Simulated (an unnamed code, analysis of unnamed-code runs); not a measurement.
# V_P-V_S in monolayer ZnPS3: energy, spin and levels, part 3 of 3

Question: what does V_P-V_S cost in monolayer ZnPS3, which spin state does it take, and where do its states lie against the vacuum level? Model: a cell of 40 host atoms with 1 P and 1 S taken out, with vacuum above and below.

unnamed code; plane-wave PAW DFT, PBE; supercells relaxed in a periodic cell with vacuum, the primitive cell and the final single points with the Coulomb interaction cut along the normal.

So far. Step 4 (Band edges against the vacuum level): The band edges were searched for over the zone, on the density of this mesh. The valence top lies 6.09 eV and the conduction bottom 4.01 eV below the vacuum level: a gap of 2.08 eV. Step 5 (Relaxing the neutral defect): With the common shift of the atoms taken out, the largest displacement is 1.12 Å, and the sheet with its defect is 0.80 Å thicker than the perfect one.

## (6) Energies and states on the vacuum scale

Level of this step: plane-wave PAW DFT, PBE, Coulomb cut-off along the normal; single point of a defect in a monolayer on the structure relaxed with PBE (unnamed code).

Single points with the cut-off give energies without the images along the normal, and levels against the vacuum; the images in the plane remain.

The cell differs from the one that the last finished run ended in (c 17.000 → 33.000 Å).

Contents of q0_M1.point.pbe/input.yaml:

```yaml
crystal:
  lattice:
    - [12.02398906, 0.00038646, 0.0]
    - [-6.01101367, 10.41364623, 0.0]
    - [0.0, 0.0, 33.0]
  atoms:
    - { symbol: Zn, position: [-0.00203528, -0.002747, 0.50136389] }
    - { symbol: Zn, position: [0.33396406, 0.155313, 0.4939988] }
[... 8 atom lines left out ...]
    - { symbol: Zn, position: [0.0138522, 0.49408486, 0.48133345] }
[... 11 atom lines left out ...]
    - { symbol: P, position: [0.64620353, 0.33343191, 0.49970692] }
[... 1 atom line left out ...]
    - { symbol: S, position: [0.82083577, 0.48182126, 0.46669355] }
    - { symbol: S, position: [0.67247982, 0.18508711, 0.46665315] }
    - { symbol: S, position: [0.6714258, 0.47504036, 0.54407562] }
    - { symbol: S, position: [0.52978306, 0.19179932, 0.54403107] }
[... 9 atom lines left out ...]
    - { symbol: S, position: [0.82841581, 0.82176529, 0.54897306] }
  periodic: [true, true, false]
basis:
  ecutwfc: 420
  xc_grid: 2
hamiltonian:
  xc: pbe
kpoints:
  mp_grid: { grid: [1, 1, 1] }
magnetization:
  spin_polarized: true
  initial_magnetization: 1
  spin_locking: { lock_magnetization: hard }
scf:
  occupations: { method: fixed }
  max_iter: 80
output:
  forces: true
  eigenvalues: true
  eigenstates: { localisation: true }
  populations: true
  band_densities: [{ bands: [v1, v1] }, { bands: [c1, c1] }]
  dos: { e_range: [-4, 4], de: 0.05, method: smearing }
  write_density: true
  write_potential: true
  volumetric_format: npy
checkpoint:
  write: "../q0_M1.point.pbe.run"
  compress: false
  write_wavefunctions: false
  write_every: 100000
```

On the command line:

```bash
$ dft run input.yaml --threads 4 --pin off --max-ram 9420MiB --backend cpu --events-out ev --progress --plain --runs-dir out
```

Numbers of over 12 decimals in the logs are rounded to 6 here.

Log:

```text
[...]
Crystal: 38 atoms, lattice volume = 4132.124 Å³
Basis set: ecut = 420 eV, 80709 PW (Γ), exchange–correlation on 162×162×450 points (8 copies of the dense FFT grid, shifted against one another)
Bands: 173, of which v1, the nominal top of the filled ones, is band 135 counted from 1 (134 counted from 0)
Symmetry: 1 space group operations
[...]
k-points: 1
[...]
Starting moments: Σ|m| = 1 μB on 38 of 38 sites
[...]
SCF iter   1: F=—  HF=-52609.155537 eV  |F-HF|=—  |Δ(HF+E_count)|=         —  Δρ=1.01e-2 (↑1.01e-2 ↓9.90e-3)  dr2=2.22e1  dr2_m=6.06e-2  M=1.000 μB ∫|m|=1.028 μB  β_m=0.30  ethr=3.10e-3  ⟨swp⟩=6.0  Hψ=1592  notcnv=0  defer=68
[...]
SCF iter  15: F=-52602.934556 eV  HF=-52602.934556 eV  |F-HF|=2.14e-9  |Δ(HF+E_count)|=   3.75e-9  Δρ=1.20e-7 (↑8.55e-8 ↓1.20e-7)  dr2=3.61e-9  dr2_m=1.43e-10  M=1.000 μB ∫|m|=1.142 μB  ethr=1.00e-12  ⟨swp⟩=9.0  Hψ=2181  notcnv=0
SCF 1 converged in 15 iterations: F = -52602.934556 eV  dr2 = 3.61e-9
[...]
WARN: The output density's exchange-correlation potential varies sharply where the density is thin. Do not read a vacuum level from v_tot or v_xc, or from such a field of the output density. [...]
SCF converged after 15 iterations
[...]
Magnetization: 1.0000 μB (135.0000 up, 134.0000 down)
Absolute magnetization: 1.1434 μB (∫|ρ↑−ρ↓|, with the PAW one-centre terms)
[...]
Per-site moments (μB) at R_I (Å): [(-0.000124267, 1.053598), (0.000305742, 0.988178), (3.4711375847883754e-5, 0.838750), [... 35 left out ...]
Free energy (F): -52602.934556 eV
[...]
Internal energy: -52602.934556 eV  (E = F + TS)
E sigma→0 (E₀):  -52602.934556 eV
Fermi energy:    -6.020198 (↑ -6.020198, ↓ -6.343980) eV
[...]
--- Forces (eV/Å), atoms counted from 1 ---
  atom   1  Zn    -0.00411363    -0.00153392     0.00508912
  atom   2  Zn    -0.00915101    -0.00067650     0.00505940
  [... 8 atoms left out ...]
  atom  11  Zn    -0.00128359     0.00337615    -0.00184007
  [... 9 atoms left out ...]
  atom  21  Zn    -0.00228484     0.00569400     0.00490380
  atom  22  Zn    -0.00217375    -0.00384616     0.00285762
  atom  23  P     -0.00004350     0.00094224     0.01611984
  [... 1 atom left out ...]
  atom  25  S      0.01037780     0.00205732    -0.00445775
  atom  26  S      0.00709098     0.00035612    -0.00529531
  atom  27  S      0.00016506    -0.00375649    -0.00439562
  atom  28  S      0.00386918     0.00408398    -0.00273851
  [... 1 atom left out ...]
  atom  30  Zn    -0.00144409    -0.00338688     0.00274755
  [... 5 atoms left out ...]
  atom  36  S      0.00412233    -0.00404037     0.00260708
  [... 2 atoms left out ...]
  max |Σ_I F_I| component: 4.05e-6 eV/Å
--- Band table (eV) ---
[...]
° read free of the cell's end (the report's vacuum.weakly_bound_levels)
--- Löwdin populations: 38 sites ---
  site symbol       q [e]    m [muB]
     0     Zn     10.7485    -0.0003
     1     Zn     10.7317    -0.0004
  [... 8 atoms left out ...]
    10     Zn     10.7327     0.0003
  [... 9 atoms left out ...]
    20     Zn     10.7184     0.0095
    21     Zn     10.7325     0.0003
    22      P      4.1471    -0.0115
  [... 1 atom left out ...]
    24      S      6.5738     0.1542
    25      S      6.5740     0.1545
    26      S      6.4750     0.2527
    27      S      6.4743     0.2533
  [... 1 atom left out ...]
    29     Zn     10.7186     0.0094
  [... 5 atoms left out ...]
    35      S      6.4621     0.0074
  [... 2 atoms left out ...]
  spilling = 0.015291 (of n_electrons = 269.000000)
--- Band densities, each state counted as filled ---
  window                                       electrons  max residual (eV)  cut levels
  bands: [v1, v1]                    1.000000 + 1.000000             2.3e-4           0
  bands: [c1, c1]                    1.000000 + 1.000000             2.2e-4           0
```

Elapsed: 100 s, on 4 threads of Arm Neoverse V1, shared host; peak memory 4.7 GiB.

With the cut-off the largest force on the relaxed structure is 0.016 eV/Å, so the structure stays at rest.

From eigenstates.tsv, first k-point; energies on the run's zero. The participation number counts the atoms that a state is spread over, of 38; bands count from 0.

```csv
spin,band,energy (eV),occupation,participation,largest share on,share
down,128,-6.602,1.00,23.2,S20,0.07
down,129,-6.573,1.00,15.2,S24,0.14
down,130,-6.549,1.00,16.2,S7,0.10
down,131,-6.423,1.00,13.9,S10,0.17
down,132,-6.357,1.00,15.5,S19,0.13
down,133,-6.344,1.00,14.0,S10,0.15
down,134,-5.708,0.00,7.7,S28,0.21
down,135,-4.398,0.00,8.4,P23,0.20
down,136,-3.754,0.00,26.4,Zn12,0.09
down,137,-3.387,0.00,26.6,P23,0.07
down,138,-3.182,0.00,27.8,Zn29,0.06
up,129,-6.588,1.00,16.8,S24,0.13
up,130,-6.560,1.00,16.0,S6,0.10
up,131,-6.460,1.00,13.4,S28,0.13
up,132,-6.370,1.00,15.5,S19,0.13
up,133,-6.366,1.00,12.3,S10,0.21
up,134,-6.020,1.00,9.1,S28,0.18
up,135,-4.449,0.00,8.2,P23,0.20
up,136,-3.764,0.00,26.3,Zn12,0.09
up,137,-3.394,0.00,26.9,Zn29,0.07
up,138,-3.192,0.00,27.8,Zn29,0.07
up,139,-3.148,0.00,25.3,Zn30,0.09
```

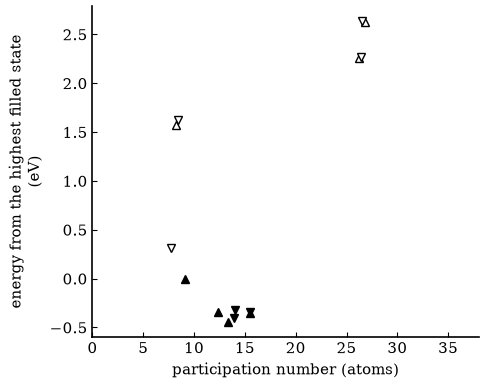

States next to the filling edge at the first k-point: energy against spread. Filled marks are occupied, open marks empty; triangles up and down are the spins.

Under PBE at the zone centre alone, the highest filled state is spin up, spread over 9 of 38 atoms, and the lowest empty one, 0.31 eV above it, is spin down, spread over 8 of 38 atoms.

Valence electrons by atom (Löwdin), nearest atoms first, with the excess over far atoms of the same element, which can also hold differences between inequivalent host sites (the log counts sites from 0):

```csv
atom,distance from the centre (Å),electrons,excess
P23,1.84,4.147,-0.108
S27,2.31,6.475,-0.013
S28,2.32,6.474,-0.014
S25,2.90,6.574,0.086
S26,2.91,6.574,0.086
Zn11,3.41,10.733,-0.016
Zn22,3.41,10.732,-0.016
Zn30,3.61,10.719,-0.030
```

The largest moments in the atoms' spheres: S28 0.14, S27 0.14, S26 0.09, S25 0.09, Zn21 0.02, Zn30 0.02 μB.

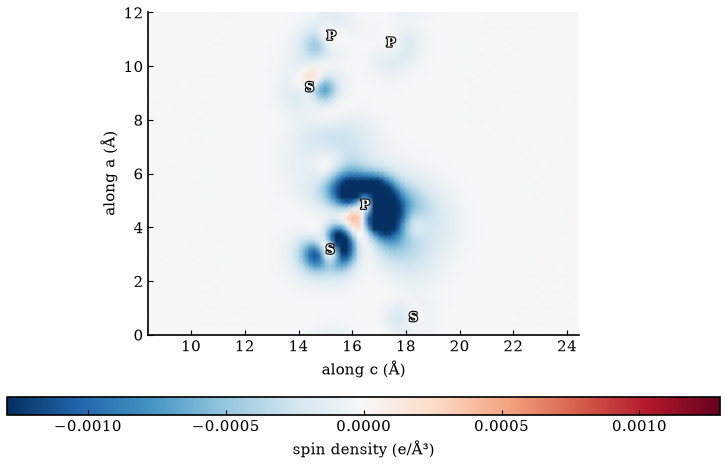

Spin density in the ca plane at fractional y = 0.334, through the centre, with atoms of P and S within 0.45 Å of it. The far vacuum is left out of the map.

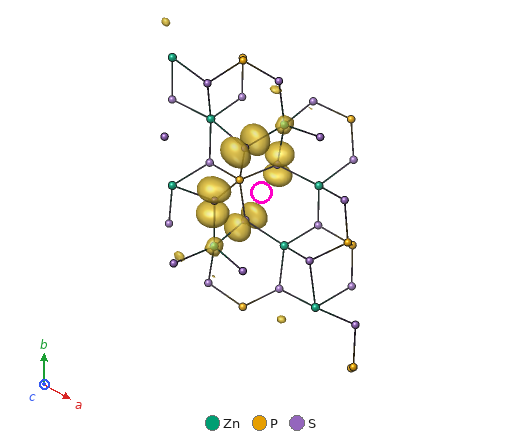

Surface of spin density = 0.021 e/Å³, which holds about 50 % of the integral of its size. A ring marks the centre wherever it is empty. Bonds to atoms that aren't drawn are left out.

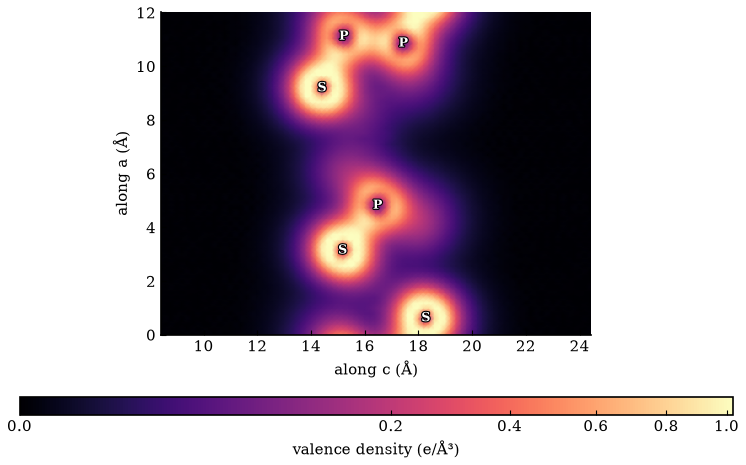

Valence density in the ca plane at fractional y = 0.334, through the centre, with atoms of P and S within 0.45 Å of it. It is the smooth field of the valence electrons, not physical close to the nuclei. The colour scale is stretched toward low values. The far vacuum is left out of the map.

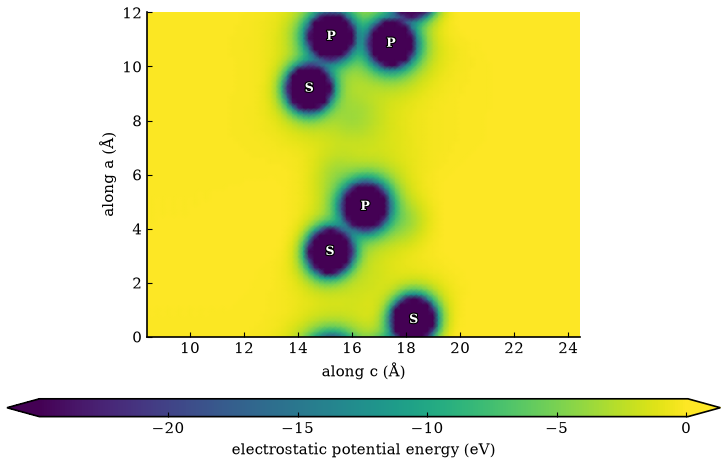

Electrostatic potential energy in the ca plane at fractional y = 0.334, through the centre, with atoms of P and S within 0.45 Å of it. With pseudopotentials it is smooth inside the atoms' cores, unlike the true potential. The far vacuum is left out of the map.

Formation energy from total energies, with P (black phosphorus) and S (S12 rings, Pnnm; not the stable S8 form) as references:

```csv
total moment (μB),formation energy (eV)
1,2.41
```

Levels in the gap that spread over about a quarter of the atoms at most (wider ones, and those within about 0.1 eV of an edge, are left out):

```csv
spin,occupation,above the perfect sheet's valence top (eV),atoms it spreads over
down,0.00,0.38,7.7
down,0.00,1.69,8.4
up,0.00,1.64,8.2
```

## (7) Results

```json
{"valence top of the perfect sheet below vacuum": "6.09 eV", "gap of the perfect sheet (PBE)": "2.08 eV", "largest displacement, common shift taken out": "1.12 Å", "atoms nearest to the centre": "P 1.84, S 2.31, S 2.32, S 2.90, S 2.91, Zn 3.41, Zn 3.41 Å", "formation energy, elements as references (PBE)": "2.41 eV", "moment of the lowest state among those obtained": "1 μB", "levels over 0.1 eV inside the gap, on about a quarter of the atoms or fewer": "3"}
```

In words: Under PBE the neutral defect costs 2.41 eV against the perfect sheet and the elements' reference phases, with the moment held at 1 μB, the only one obtained. 3 localised Kohn–Sham levels lie inside the gap, counting those on about a quarter of the atoms or fewer and clear of the band edges; the lowest empty one is 1.70 eV below the conduction bottom. Limits: the images lie 12.0 Å apart in the plane; semilocal functionals make the gap too small and spread bound carriers; Kohn–Sham levels are not transition levels, and excitons, strong in sheets, are left out; a free-standing sheet, no substrate.

[Logs are printed without paths, hosts, clocks, repeated set-up lines and the standing remarks that a program may print on its own settings, such as how far it seeks lower states.]

[Hosts, paths, dates, database ids (printed as entryN), source tags and the programs' standing remarks are cut or masked in the printed files.]

[Maps of the electrostatic potential energy from the unnamed code leave out the sawtooth potential of an applied field or a dipole correction, so their vacuum need not be flat.]
